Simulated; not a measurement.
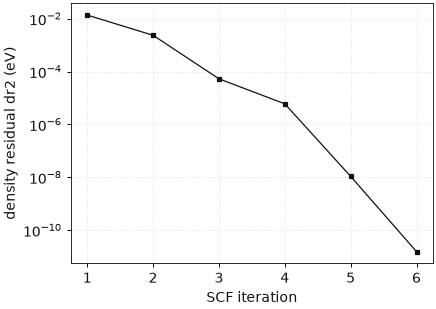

The plot shows the SCF iterations of a calculation: density residual dr2. The starting density is a sum of atomic densities corrected by a trained network.

Cd (1 atom in the cell), run with an electronic-structure code.

```
crystal:
  lattice:
    - [0.0, 2.2313829016, 2.2313829016]
    - [2.2313829016, 0.0, 2.2313829016]
    - [2.2313829016, 2.2313829016, 0.0]
  atoms:
    - { symbol: Cd, position: [0.0, 0.0, 0.0] }
basis:
  ecutwfc: 420
kpoints:
  mp_grid: { grid: [16, 16, 16] }
hamiltonian:
  xc: pbe
scf:
  occupations: { method: gaussian, width: 5.0 }
  max_iter: 80
output:
  forces: true
  eigenvalues: true
  stress: true
```

Launched with:
```bash
dft run input.yaml --threads 1 --pin off --max-ram 2560MiB --backend cpu --events-out ev --progress --plain --runs-dir out
```

### Did the calculation converge?

It converged, after 6 iterations. The residual falls at every step. The program put off closing at iteration 5, as it still lacked some of its checks.

### Is anything amiss with this input?

The input holds a fault (a smearing of electronvolts). The SCF closed all the same, which doesn't make the results meaningful for the real system.

Timing: the run behind this needed 3 s (wall time) on one thread of Arm Neoverse V1. The host was shared, and the program was a development build.
